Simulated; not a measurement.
# Ag3H3: single-point calculation

- system: Ag3H3
- method: RKS PBE0-D4/def2-TZVP

The geometry comes from this level: PBE-D4/def2-TZVP.

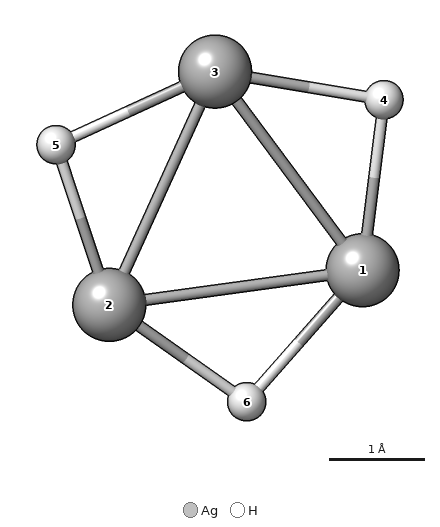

Figure 1. The structure as given in the input (ball-and-stick view, seen at an oblique angle; atoms are numbered from 1 in the order of the input). Sticks mark near contacts.

The input:
```yaml
crystal:
  periodic: [false, false, false]
  atoms:
    - {symbol: Ag, position_ang: [-0.900955, 0.083364, 1.287293]}
    - {symbol: Ag, position_ang: [0.793622, -1.318822, -0.319027]}
    - {symbol: Ag, position_ang: [0.103585, 1.232406, -0.969132]}
    - {symbol: H, position_ang: [-1.028475, 1.708107, 0.413677]}
    - {symbol: H, position_ang: [1.165649, -0.108541, -1.665412]}
    - {symbol: H, position_ang: [-0.133425, -1.596503, 1.252602]}
basis:
  gaussian: {orbitals: def2-TZVP, initial_orbitals: start.molden}
hamiltonian: {xc: pbe0, dispersion: d4}
scf: {omitted_lower_state_checks: [starts]}
output: {orbitals: {seedname: orbitals}}
```

Machine: 4 threads of Arm Neoverse V1, 23 GiB of memory available, shared host.

Launched with:
```bash
dft run in.yaml --threads 4 --pin off --events-out ev --progress --plain --max-ram 3916MiB
```

Log:
```
Functional definition: PBE0
  name "PBE0"
  cite "Adamo & Barone, J. Chem. Phys. 110, 6158 (1999) doi:10.1063/1.478522"
  cite "Perdew, Burke & Ernzerhof, Phys. Rev. Lett. 77, 3865 (1996) doi:10.1103/PhysRevLett.77.3865"
  parent pbe
  parameter a = 0.25
  parameter kappa = 0.804
  parameter beta = 0.06672455060314922
  exchange = (1 - a)*pbe_x(kappa = kappa, mu = beta*pi^2/3) + a*exact_x
  correlation = pbe_c(beta = beta)
these checks for a lower state are left out or cut short: starts
1290 factors; their error is unknown
mean field evaluation 1: about -12048.2042 eV, gradient 1.6e1 eV
mean field evaluation 2: about -12048.3529 eV, gradient 1.9e-1 eV
mean field evaluation 4: about -12048.4292 eV, gradient 1.6e-4 eV
mean field -12048.42915703 eV, -442.7716048022 hartree, gradient 9.5e-6 eV, S^2 0.000000; 0 other end points of the search recorded, 0 dependent functions left out
reference -12048.42919712 eV, -442.7716062757 hartree; 30, 30 occupied and 108, 108 virtual orbitals, 1290 factors
Total energy: -12048.64045348 eV, -442.7793698036 hartree
Checks for a lower state left out: starts
```

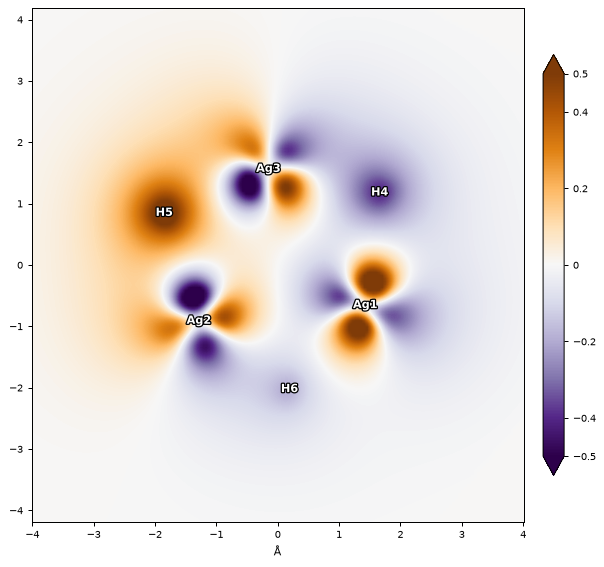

Figure 2. The HOMO on the molecular plane (values in Å⁻³ᐟ²; the overall sign is arbitrary). It lies mainly on Ag1 (20 %), Ag2 (20 %), Ag3 (20 %) and H5 (20 %); it is symmetric in the molecular plane (σ or in-plane lone-pair type). Its energy is −6.80 eV.

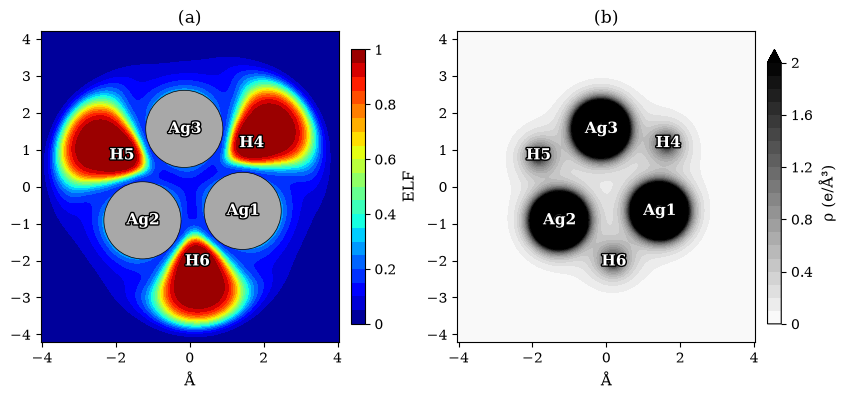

Figure 3. (a) ELF; (b) electron density on the molecular plane. Grey discs, where drawn, cover atomic cores. The section cuts through Ag and H sites. Ag–H (1.85 Å): ρ is about 0.91 e/Å³ halfway, with its minimum of 0.5 e/Å³ about 1.2 Å from Ag; the ELF climbs to about 1 towards the hydrogen, as it does in any bond to H.

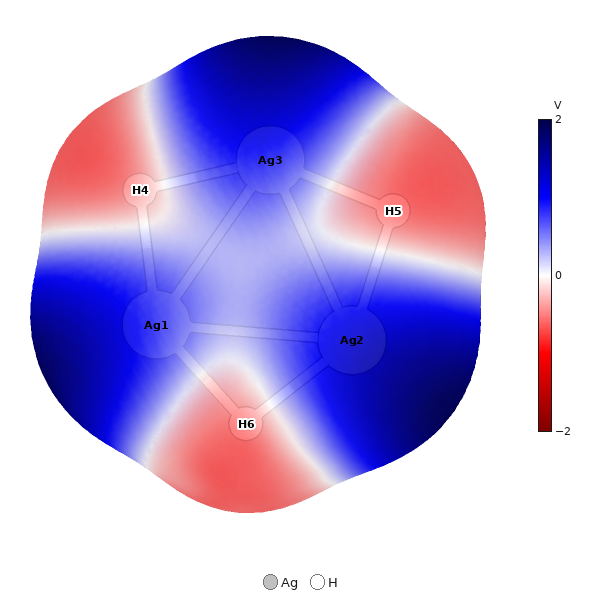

Figure 4. The molecular electrostatic potential painted on the density surface at 0.004 e/bohr³, seen at a tilt; red is negative and blue positive. A positive charge is drawn to the negative regions and a negative charge to the positive ones.

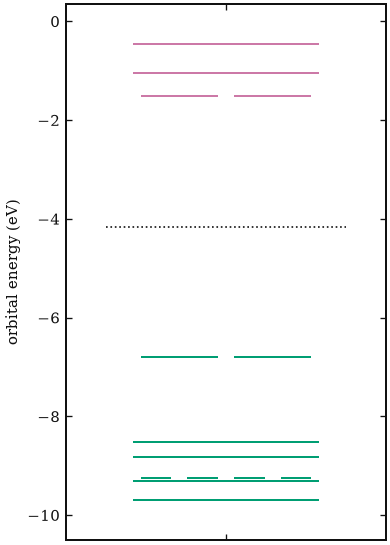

Figure 5. Orbital energies near the frontier; the dotted line parts filled from empty levels, and levels within 0.02 eV of each other stand side by side. Highest filled −6.80 eV, lowest empty −1.52 eV, 5.28 eV apart.

Key numbers:

- outcome: converged
- total energy: −12048.6405 eV
- mean-field energy: −12048.4292 eV
- dispersion energy: −0.2113 eV
- SCF solution under orbital rotations: stable
- HOMO: −6.80 eV
- LUMO: −1.52 eV
- wall time: 1.8 s (CPU time 6.6 s)
- peak memory: 0.34 GiB
